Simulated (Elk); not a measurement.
## Bands of Rb2MnF4 in the lowest magnetic state tried

Wanted: the exchange-split electronic structure of Rb2MnF4.

Method: PBE with U = 4.00 eV on Mn d; all-electron APW+lo, Dirac cores, scalar-relativistic bands, in Elk 11.2.3 (patched build).

**1. The starting structure**

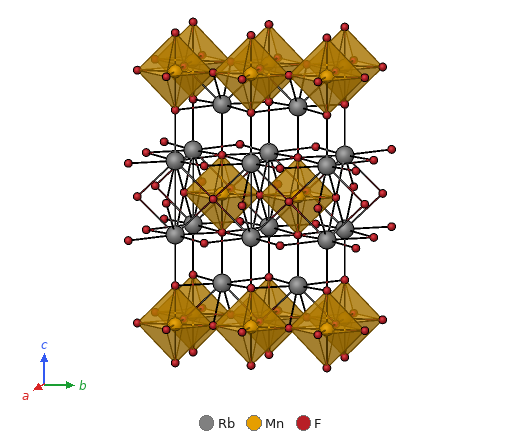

Start, viewed slightly off an axis; rubidium grey, manganese orange, fluorine red. 1×2×1 cells are drawn. This picture shows the conventional cell, with its axes. Some periodic images of atoms are drawn too.

The cell comes from a database of computed structures and need not be the stable phase.

**2. The magnetic state**

Bands and densities of states are read from a converged potential, so the magnetic state comes first.

This is the lowest of the starts that converged (ferro +).

The last three numbers of an atom's line are a seed field in its sphere. It points against the wanted moment and shrinks by the factor reducebf each loop.

elk.in reads:

```
tasks
  0
  33
  73

xctype
  20

rgkmax
  7.0

nempty
  8

swidth
  0.001837

reducebf
  0.6

epsengy
  1e-05

maxscl
  100

lmaxi
  3

lmaxo
  10

lmaxapw
  10

spinpol
  .true.

sppath
  './'

avec
  -3.96842486171 3.96842486171 13.01076436805
  3.96842486171 -3.96842486171 13.01076436805
  3.96842486171 3.96842486171 -13.01076436805

atoms
  3
  'Rb.in'
  2
  0.3536892100 0.3536892100 0.0000000000   0.000000 0.000000 0.000000
  0.6463107900 0.6463107900 0.0000000000   0.000000 0.000000 0.000000
  'Mn.in'
  1
  0.0000000000 0.0000000000 0.0000000000   0.000000 0.000000 -0.450000
  'F.in'
  4
  0.1527466900 0.1527466900 0.0000000000   0.000000 0.000000 0.000000
  0.8472533100 0.8472533100 0.0000000000   0.000000 0.000000 0.000000
  0.5000000000 0.0000000000 0.5000000000   0.000000 0.000000 0.000000
  0.0000000000 0.5000000000 0.5000000000   0.000000 0.000000 0.000000

ngridk
  8 8 8

dft+u
  1 1
  2 2 0.146997 0.000000

plot3d
  0 0 0
  1 0 0
  0 1 0
  0 0 1
  38 38 38
```

Command:

```console
OMP_NUM_THREADS=4 elk
```

Numbers of over 12 decimals in the logs are rounded to 6 here.

Log:

```text
Warning(init1): few empty states an atom for a second variation :    8.000000000
 they are its basis, with spin, DFT+U, afieldc (12 by default), in Hartree-Fock and RDMFT; 30 and more for pressures

--- INFO.OUT ---
┌─────────────────────────┐
│ Elk code version 11.2.3 │
└─────────────────────────┘

All units are atomic (Hartree, Bohr, etc.)

┌─────────────────────────────────────────────────┐
│ Ground-state run starting from atomic densities │
└─────────────────────────────────────────────────┘

Lattice vectors :
  -3.968424862       3.968424862       13.01076437
   3.968424862      -3.968424862       13.01076437
   3.968424862       3.968424862      -13.01076437

Species : 1 (Rb)
 parameters loaded from : Rb.in
 name : rubidium
 nuclear charge    :   -37.00000000
 electronic charge :    37.00000000
 atomic mass :    155798.2686
 muffin-tin radius :    2.600000000
 number of radial points in muffin-tin :   1193
 inner part over the whole radius :   0.9947532429E-02
 number on inner part of muffin-tin    :    847
 approximate nuclear radius :   0.7999050501E-04
 number of mesh points to nuclear radius :    413
 atomic positions (lattice), magnetic fields (Cartesian) :
  1 :   0.35368921  0.35368921  0.00000000    0.00000000  0.00000000  0.00000000
  2 :  -0.35368921 -0.35368921  0.00000000    0.00000000  0.00000000  0.00000000

Species : 2 (Mn)
 parameters loaded from : Mn.in
 name : manganese
 nuclear charge    :   -25.00000000
 electronic charge :    25.00000000
 atomic mass :    100145.9370
 muffin-tin radius :    2.137322652
 number of radial points in muffin-tin :    993
 inner part over the whole radius :   0.9983672912E-02
 number on inner part of muffin-tin    :    698
 approximate nuclear radius :   0.7074591925E-04
 number of mesh points to nuclear radius :    332
 atomic positions (lattice), magnetic fields (Cartesian) :
  1 :   0.00000000  0.00000000  0.00000000    0.00000000  0.00000000 -0.45000000

Species : 3 (F)
 parameters loaded from : F.in
 name : fluorine
 nuclear charge    :   -9.000000000
 electronic charge :    9.000000000
 atomic mass :    34631.97045
 muffin-tin radius :    1.781102210
 number of radial points in muffin-tin :    593
 inner part over the whole radius :   0.9809147976E-02
 number on inner part of muffin-tin    :    408
 approximate nuclear radius :   0.5278478738E-04
 number of mesh points to nuclear radius :    176
 atomic positions (lattice), magnetic fields (Cartesian) :
  1 :   0.15274669  0.15274669  0.00000000    0.00000000  0.00000000  0.00000000
  2 :  -0.15274669 -0.15274669  0.00000000    0.00000000  0.00000000  0.00000000
  3 :   0.50000000  0.00000000  0.50000000    0.00000000  0.00000000  0.00000000
  4 :   0.00000000  0.50000000  0.50000000    0.00000000  0.00000000  0.00000000

Total number of atoms per unit cell :    7
Total muffin-tin volume :    282.8126520
 ratio of muffin-tin to unit cell volume :   0.3450640441

Spin treatment :
 spin-polarised
 global magnetic field (Cartesian) :    0.000000000       0.000000000       0.000000000
 collinear magnetisation in z-direction

Number of Bravais lattice symmetries :   16
Number of crystal symmetries         :   16
Crystal has inversion symmetry
Real symmetric eigensolver will be used

k-point grid :      8     8     8
k-point offset :    0.000000000       0.000000000       0.000000000
k-point set is reduced with full crystal symmetry group
Total number of k-points :       59

Muffin-tin radius times maximum |G+k| :    7.000000000
 using average radius
Maximum |G+k| for APW functions       :    3.388252647
Maximum (1/2)|G+k|²                   :    5.740127999
Maximum |G| for potential and density :    12.00000000
Constant for pseudocharge density :    8
 order of it for each species :   15  15  15
 order of it for pair densities of each species (exact exchange by exxq0 0: 19) :   15  10   5
Radial integration step length :    1

G-vector grid sizes :     56    56    56
Number of G-vectors :    23861

Maximum angular momentum used for
 APW functions            :   10
 outer part of muffin-tin :   10
 inner part of muffin-tin :    3

Number of empty states         :     56
Total number of valence states :    174
Total number of core states    :     74

Third-order local-orbitals added for an l without core states : T
Total number of local-orbitals :     83

Exchange-correlation functional :     20     0     0
 Perdew-Burke-Ernzerhof, Phys. Rev. Lett. 77, 3865 (1996)
 gradient requirement :    1
 generalised gradient approximation (GGA)

DFT+U calculation
 fully localised limit (FLL)
 see Phys. Rev. B 52, R5467 (1995)
 species : 2 (Mn), l = 2, U =   0.14699700, J =   0.00000000

Smearing type :    3
 Fermi-Dirac
Smearing width :   0.1837000000E-02
Effective electronic temperature (K) :    580.0787206

Mixing type :    3
 Broyden mixing, J. Phys. A: Math. Gen. 17, L317 (1984)

Kohn-Sham potential initialised from atomic data

┌──────────────────────────────┐
│ Self-consistent loop started │
└──────────────────────────────┘

┌─────────────────┐
│ Loop number : 1 │
└─────────────────┘

Energies :
 Fermi                       :     0.19011768731433E-01
 sum of occupied eigenvalues :     -4388.0692702379
 electron kinetic            :      7710.5585461437
 core electron kinetic       :      7409.9290004426
 Coulomb                     :     -14936.195203148
 Coulomb potential           :     -11694.593887046
 nuclear-nuclear             :     -916.49531901957
 electron-nuclear            :     -16364.277987067
 Hartree                     :      2344.5781029388
 Madelung                    :     -9088.8982596248
 xc potential                :     -403.81157838945
 xc effective B-field        :    -0.398943
 external B-field            :      0.000000
 exchange                    :     -290.76000059934
 correlation                 :     -5.996419
 DFT+U                       :     0.308746
 electron entropic           :    -0.10839930147648E-03
 total energy                :     -7522.0844396598
 (external B-field energy excluded from total)

Density of states at Fermi energy :    7.646667475
 (states/Hartree/unit cell)

Estimated indirect band gap :   0.4209134854E-02
 from k-point 45 to k-point 44
Estimated direct band gap   :   0.2497761376E-01
 at k-point 21

Charges :
 core                        :    74.00000000
 valence                     :    61.00000000
 interstitial                :    5.977924149
 muffin-tins (core leakage)
  species : 1 (Rb)
   atom 1                    :    35.30976270     (  0.9382772841E-04)
   atom 2                    :    35.30976270     (  0.9382772841E-04)
  species : 2 (Mn)
   atom 1                    :    22.98191550     ( -0.2179586076E-06)
  species : 3 (F)
   atom 1                    :    8.872626299     ( -0.2857354522E-06)
   atom 2                    :    8.872626299     ( -0.2857354522E-06)
   atom 3                    :    8.837691175     ( -0.2857329209E-06)
   atom 4                    :    8.837691175     ( -0.2857329209E-06)
 total in muffin-tins        :    129.0220759
 total calculated charge     :    134.9998206
 total charge                :    135.0000000
 error                       :   0.1794239816E-03

Moments :
 interstitial                :   0.3186148053
 muffin-tins
  species : 1 (Rb)
   atom 1                    :   0.2727851801E-02
   atom 2                    :   0.2727851801E-02
  species : 2 (Mn)
   atom 1                    :    4.413904069
  species : 3 (F)
   atom 1                    :   0.4471794906E-01
   atom 2                    :   0.4471794906E-01
   atom 3                    :   0.7805108687E-01
   atom 4                    :   0.7805108687E-01
 total in muffin-tins        :    4.664897845
 total moment                :    4.983512650

[... earlier loops left out ...]

┌──────────────────┐
│ Loop number : 20 │
└──────────────────┘

Energies :
 Fermi                       :     0.148845
 sum of occupied eigenvalues :     -4370.9158628286
 electron kinetic            :      7705.0865872265
 core electron kinetic       :      7408.8686037272
 Coulomb                     :     -14930.852477177
 Coulomb potential           :     -11691.383765717
 nuclear-nuclear             :     -916.49531901957
 electron-nuclear            :     -16356.500597067
 Hartree                     :      2342.1434389104
 Madelung                    :     -9085.1605943181
 xc potential                :     -384.20168717061
 xc effective B-field        :    -0.416997
 external B-field            :      0.000000
 exchange                    :     -290.01422004053
 correlation                 :     -5.993754
 DFT+U                       :     0.317628
 electron entropic           :    -0.37784497602649E-11
 total energy                :     -7521.4562361913
 (external B-field energy excluded from total)

Density of states at Fermi energy :   0.5445451524E-07
 (states/Hartree/unit cell)

Estimated indirect band gap :   0.1013038735
 from k-point 45 to k-point 1
Estimated direct band gap   :   0.1543342176
 at k-point 1

Charges :
 core                        :    74.00000000
 valence                     :    61.00000000
 interstitial                :    6.474320534
 muffin-tins (core leakage)
  species : 1 (Rb)
   atom 1                    :    35.42982306     (  0.9312121734E-04)
   atom 2                    :    35.42982306     (  0.9312121734E-04)
  species : 2 (Mn)
   atom 1                    :    23.05796277     ( -0.2179563676E-06)
  species : 3 (F)
   atom 1                    :    8.634318235     ( -0.2857125581E-06)
   atom 2                    :    8.634318235     ( -0.2857125581E-06)
   atom 3                    :    8.669717058     ( -0.2857096928E-06)
   atom 4                    :    8.669717058     ( -0.2857096928E-06)
 total in muffin-tins        :    128.5256795
 total calculated charge     :    134.9998212
 total charge                :    135.0000000
 error                       :   0.1787893476E-03

Moments :
 interstitial                :   0.3000620631
 muffin-tins
  species : 1 (Rb)
   atom 1                    :   0.6213994014E-03
   atom 2                    :   0.6213994014E-03
  species : 2 (Mn)
   atom 1                    :    4.528530335
  species : 3 (F)
   atom 1                    :   0.3015541801E-01
   atom 2                    :   0.3015541801E-01
   atom 3                    :   0.5492702674E-01
   atom 4                    :   0.5492702674E-01
 total in muffin-tins        :    4.699938023
 total moment                :    5.000000086

┌──────────────────────────────┐
│ Self-consistent loop stopped │
└──────────────────────────────┘

Wrote STATE.OUT
```

Elapsed: 31 min, on 4 threads of Arm Neoverse V1, shared host; peak memory 0.87 GiB; 2 h of CPU time.

Spin moment in the muffin-tin sphere by atom:

| atom | spin moment in the muffin-tin sphere (μB) |
| --- | --- |
| Rb1 | 0.00 |
| Rb2 | 0.00 |
| Mn3 | 4.53 |
| F4 | 0.03 |
| F5 | 0.03 |
| F6 | 0.05 |
| F7 | 0.05 |

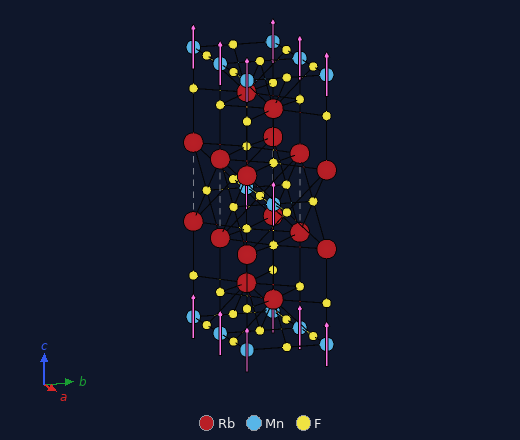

Spin moment in the muffin-tin sphere as arrows, the longest 4.53 μB. Up and down stand for the sign. Arrows give size and sign along the axis of quantisation, drawn up and down the page. 2×1×1 conventional cells are drawn. Some periodic images of atoms are drawn too.

Numbers from this step:

| Quantity | Value |
| --- | --- |
| density of states at the Fermi level | 2.00e-9 states/eV/cell |
| moment between the spheres | 0.3001 μB |
| magnetization | 5 μB |
| final state | ferromagnetic |

**3. Levels along a path and on the mesh**

The potential is kept. Point names follow a standard table for this cell's lattice and can differ from other conventions. The density of states is interpolated from the levels on the mesh (so its value at the Fermi level can differ from the smeared one of the ground-state run), and the bands are solved anew along a path of special points.

Edit elk.in of step 2 so:

```diff
@@ -1,5 +1,5 @@
 tasks
-  0
-  33
-  73
+  10
+  20
+  15
 
@@ -54,3 +54,3 @@
   1
-  0.0000000000 0.0000000000 0.0000000000   0.000000 0.000000 -0.450000
+  0.0000000000 0.0000000000 0.0000000000   0.000000 0.000000 -0.000450
   'F.in'
@@ -69,7 +69,14 @@
 
-plot3d
-  0 0 0
-  1 0 0
-  0 1 0
-  0 0 1
-  38 38 38
+wplot
+  300 60 1
+  -0.35000 0.25000
+
+plot1d
+  7 84
+  0.00000000 0.00000000 0.00000000
+  0.00000000 0.00000000 0.50000000
+  0.25000000 0.25000000 0.25000000
+  0.00000000 0.50000000 0.00000000
+  0.00000000 0.00000000 0.00000000
+  0.50000000 0.50000000 -0.50000000
+  0.27325791 0.72674209 -0.27325791
```

Command:

```console
OMP_NUM_THREADS=4 elk
```

Log:

```text
┌─────────────────────────────────┐
│ Elk code version 11.2.3 started │
└─────────────────────────────────┘

Info(readinput): the functional depends on the density's gradient
 muffin-tin radial points multiplied by    2.00000
 (not where nrmtscf is given)

┌───────────────────┐
│ Current task : 10 │
└───────────────────┘
Info(checkmt): changed muffin-tin radius of species 2 (Mn) from   2.4000 to   2.1373
Info(checkmt): changed muffin-tin radius of species 3 (F) from   2.0000 to   1.7811

Info(writedos):
 Total density of states written to TDOS.OUT

 Partial density of states written to PDOS_Sss_Aaaaa.OUT
 for all species and atoms

 Spin-quantisation axis :    0.000000000       0.000000000       1.000000000

 Eigenvalues of a random matrix symmetrised with the site
 symmetries in the Yₗₘ basis written to ELMIREP.OUT for all
 species and atoms. Degenerate eigenvalues correspond to
 irreducible representations of each site symmetry group

 Interstitial density of states written to IDOS.OUT

 Fermi energy is at zero in plots

 DOS units are states/Hartree/unit cell

┌───────────────────┐
│ Current task : 20 │
└───────────────────┘

Info(bandstr):
 Band structure plot written to BAND.OUT

 Fermi energy is at zero in plot

 Vertex location lines written to BANDLINES.OUT

┌───────────────────┐
│ Current task : 15 │
└───────────────────┘

Warning(init1): few empty states an atom for a second variation :    8.000000000
 they are its basis, with spin, DFT+U, afieldc (12 by default), in Hartree-Fock and RDMFT; 30 and more for pressures

Info(writelsj):
 muffin-tin L, S and J expectation values written to LSJ.OUT

┌──────────────────┐
│ Elk code stopped │
└──────────────────┘
```

It took 6.4 min on 4 threads; peak memory 1.5 GiB; 20 min of CPU time.

Electronic bands along the path, in eV, zero at the Fermi level; # counts the bands kept:

| point | #13 | #14 | #15 | #16 | #17 | #18 | #19 | #35 |
| --- | --- | --- | --- | --- | --- | --- | --- | --- |
| Γ | -3.95 | -3.50 | -3.31 | -3.31 | -2.39 | 1.81 | 4.81 | 2.12 |
| X | -2.95 | -2.95 | -2.91 | -1.47 | -0.95 | 4.55 | 5.22 | 4.03 |
| P | -2.94 | -2.94 | -2.90 | -1.47 | -0.95 | 4.81 | 4.81 | 4.09 |
| N | -3.31 | -3.19 | -3.01 | -2.95 | -1.35 | 4.58 | 4.87 | 3.75 |
| Γ | -3.95 | -3.50 | -3.31 | -3.31 | -2.39 | 1.81 | 4.81 | 2.12 |
| M | -3.95 | -3.48 | -3.27 | -3.27 | -2.41 | 3.12 | 3.15 | 3.16 |
| S | -3.30 | -3.20 | -3.02 | -2.97 | -1.37 | 4.66 | 4.74 | 3.75 |

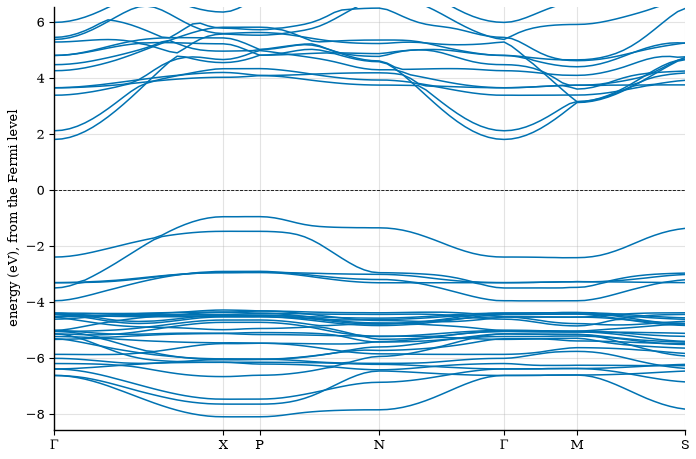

Electronic bands along the path.

The density of states has structure finer than the step of the table below, so its rows give means over 1 eV, whole bins alone (the curve runs from -9.52 to 6.75 eV). Peaks (eV: height): up -6.3: 6.20, -5.2: 7.59, -4.5: 11.7, -3.2: 8.31; down -5.4: 6.18, -5.2: 6.67, -4.5: 11.7, 3.9: 6.21; Rb1 p up -6.0: 0.103, -5.2: 0.0531, -4.5: 0.094, 5.2: 0.0683; Rb1 p down -5.4: 0.0966, -5.2: 0.0632, -4.5: 0.102, 5.2: 0.032; Mn3 d up -6.3: 1.30, -3.2: 5.89, -1.5: 1.21.

Table of density of states by energy, zero at the Fermi level; means over each step; 7 of 8 lines; values in states/eV/cell:

| energy (eV) | up | down | Rb1 p up | Rb1 p down | Mn3 d up | Mn3 d down | F4 p up |
| --- | --- | --- | --- | --- | --- | --- | --- |
| -9 | 0 | 0 | 0 | 0 | 0 | 0 | 0 |
| -8 | 0.692 | 0.00115 | 0.00141 | 5.2e-7 | 0.109 | 1.3e-5 | 0.00260 |
| -7 | 1.41 | 0.948 | 0.00731 | 0.00319 | 0.163 | 0.0143 | 0.0157 |
| -6 | 3.74 | 2.86 | 0.0511 | 0.0274 | 0.622 | 0.0567 | 0.434 |
| -5 | 5.11 | 6.18 | 0.0348 | 0.0535 | 0.206 | 0.0653 | 1.33 |
| -4 | 1.25 | 2.01 | 0.00677 | 0.0153 | 0.173 | 0.00246 | 0.327 |
| -3 | 3.33 | 0 | 0.00347 | 0 | 2.40 | 0 | 0.174 |
| -2 | 1.01 | 0 | 0.00134 | 0 | 0.664 | 0 | 0.0753 |
| -1 | 0.456 | 0 | 4.4e-4 | 0 | 0.287 | 0 | 0.0245 |
| 0 | 0 | 0 | 0 | 0 | 0 | 0 | 0 |
| 1 | 0 | 0 | 0 | 0 | 0 | 0 | 0 |
| 2 | 0.0409 | 0.0109 | 2.3e-4 | 4.5e-5 | 3.0e-5 | 1.0e-5 | 3.8e-4 |
| 3 | 0.221 | 0.276 | 0.00268 | 0.00227 | 2.7e-4 | 0.0596 | 0.00388 |
| 4 | 0.586 | 3.88 | 0.00968 | 0.0120 | 0.00113 | 2.60 | 0.0167 |
| 5 | 2.14 | 2.93 | 0.0313 | 0.0241 | 0.00662 | 1.16 | 0.0516 |
| 6 | 0.896 | 1.30 | 0.00876 | 0.0157 | 0.00256 | 0.230 | 0.00841 |

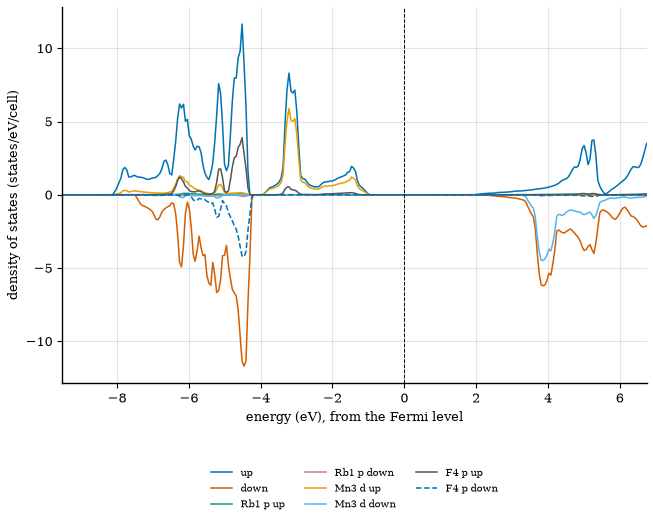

Density of states, plotted against energy. Down spins are drawn negative.

**4. Results**

| Item | Value |
| --- | --- |
| state | ferromagnetic |
| largest moment | 4.53 μB |

**Reading.** Right at the Fermi level (the table gives means over its steps) the density of states is 0 states/eV a cell for spin up and 0 for spin down: a gap in both channels. Within the window shown, the centres of the Mn3 d states of the two spins lie 7.6 eV apart, a rough measure of the splitting of the spins, to which the U adds. The state is the lowest of the starts that converged; no opposed start was among them. These are Kohn–Sham levels without spin–orbit coupling.

[Logs and program files are shortened in this print: banners, set-up blocks, solver, clock and traceback lines can be left out without a mark of their own.]

[Logs are printed without paths, hosts, clocks, repeated set-up lines and the standing remarks that a program may print on its own settings, such as how far it seeks lower states.]

[Hosts, paths, dates, database ids (printed as entryN), source tags and the programs' standing remarks are cut or masked in the printed files.]

[Where a cell is said to come from a database of computed structures, the database is the Materials Project.]
